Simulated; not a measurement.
# Atomic motion in the optical modes of CdPS₃

CdPS₃ (space group C2/m, No. 12); a = 6.180 Å, b = 10.705 Å, c = 7.034 Å and β = 106.4°. The arrows show how the atoms move in two of the vibrations at the zone centre; half a period later all arrows turn round. Modes computed with PBEsol by linear response, at the computed lattice constants.

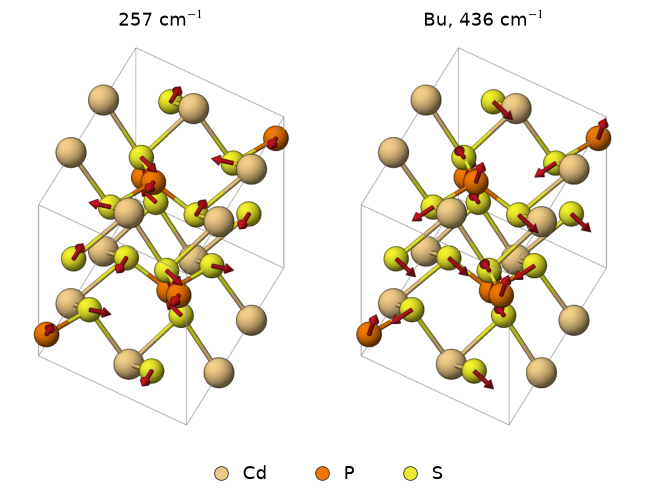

The mode at 257 cm⁻¹: S has 83 % of the kinetic energy. The Bu mode at 436 cm⁻¹: S has 74 % of the kinetic energy.

Its layers are held together partly by dispersion forces, which PBEsol leaves out, so spacings and soft modes between them are uncertain.

Run time: 11 min on 4 threads of Intel Xeon at 2.50GHz (Skylake/Cascade Lake), shared host (DFPT phonons, PBEsol, CdPS3, 10 atoms, k-mesh 6×6×4, cutoff 420 eV).
